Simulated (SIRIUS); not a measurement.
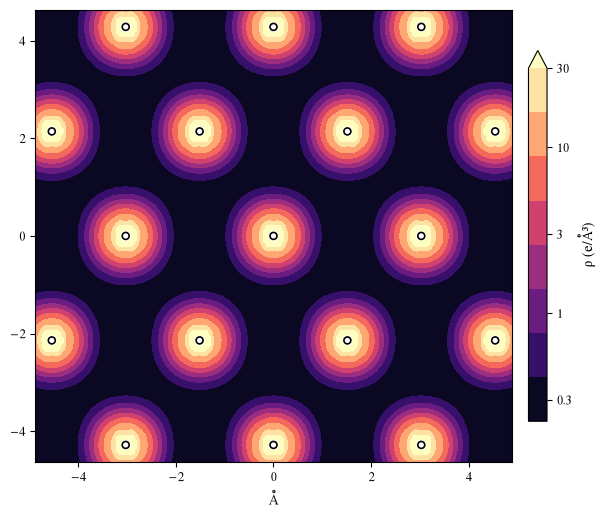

The picture shows: V. Total electron density on the (011) plane of the conventional cell. Circles mark the nuclei in the plane (V).

Space group Im-3m.

All numbers below come from SIRIUS Kohn-Sham DFT of a periodic cell, LDA, spin-orbit coupling, all-electron FP-LAPW in SIRIUS.

The calculation treats all electrons.

Input

```
{
  "control": {
    "processing_unit": "cpu",
    "std_evp_solver_name": "lapack",
    "gen_evp_solver_name": "lapack",
    "verbosity": 2,
    "print_forces": true,
    "ortho_rf": true,
    "use_second_variation": true,
    "rmt_max": 3.0,
    "num_bands_to_print": 20,
    "save_wf": true
  },
  "parameters": {
    "electronic_structure_method": "full_potential_lapwlo",
    "xc_functionals": ["XC_LDA_X", "XC_LDA_C_PW"],
    "core_relativity": "dirac",
    "valence_relativity": "koelling_harmon",
    "num_fv_states": 20,
    "smearing": "gaussian",
    "smearing_width": 0.0018374661,
    "pw_cutoff": 20,
    "gk_cutoff": 3.67,
    "lmax_apw": 10,
    "lmax_rho": 8,
    "lmax_pot": 8,
    "num_mag_dims": 3,
    "auto_rmt": 0,
    "ngridk": [12, 12, 12],
    "shiftk": [0, 0, 0],
    "num_dft_iter": 80,
    "energy_tol": 1e-07,
    "density_tol": 1e-05,
    "use_symmetry": true,
    "so_correction": true
  },
  "settings": {"tol_ne": 1e-10},
  "iterative_solver": {"type": "exact"},
  "mixer": {"type": "anderson", "beta": 0.4, "max_history": 8},
  "unit_cell": {
    "lattice_vectors": [
      [-2.8617067568, 2.8617067568, 2.8617067568],
      [2.8617067568, -2.8617067568, 2.8617067568],
      [2.8617067568, 2.8617067568, -2.8617067568]
    ],
    "atom_types": ["V"],
    "atom_files": {"V": "V.json"},
    "atoms": {"V": [[0.0, 0.0, 0.0, 0.0, 0.0, 2.0]]}
  }
}
```

Launched as:

```sh
OMP_NUM_THREADS=1 sirius.scf --input=sirius_start.json --output=start.json
OMP_NUM_THREADS=1 sirius.scf --input=sirius.json --output=output.json --task=1
OMP_NUM_THREADS=1 sirius.scf --input=sirius_bands.json --output=bands_out.json --task=2
```

Below, planes, directions and counts refer to the conventional cell (a = 3.03 Å, b = 3.03 Å, c = 3.03 Å, α = 90.00°, β = 90.00°, γ = 90.00°).

Q: Read the bonding off the picture.

A: Atoms in the plane: V.
V–V (2.62 Å): ρ is about 0.28 e/Å³ halfway.
Between the atoms the lowest density in this plane is 0.22 e/Å³.

Run time: the LDA band structure with spin-orbit coupling behind this took 66 s of wall time on one thread of Arm Neoverse V2. The host was shared with other jobs, which can slow a run.
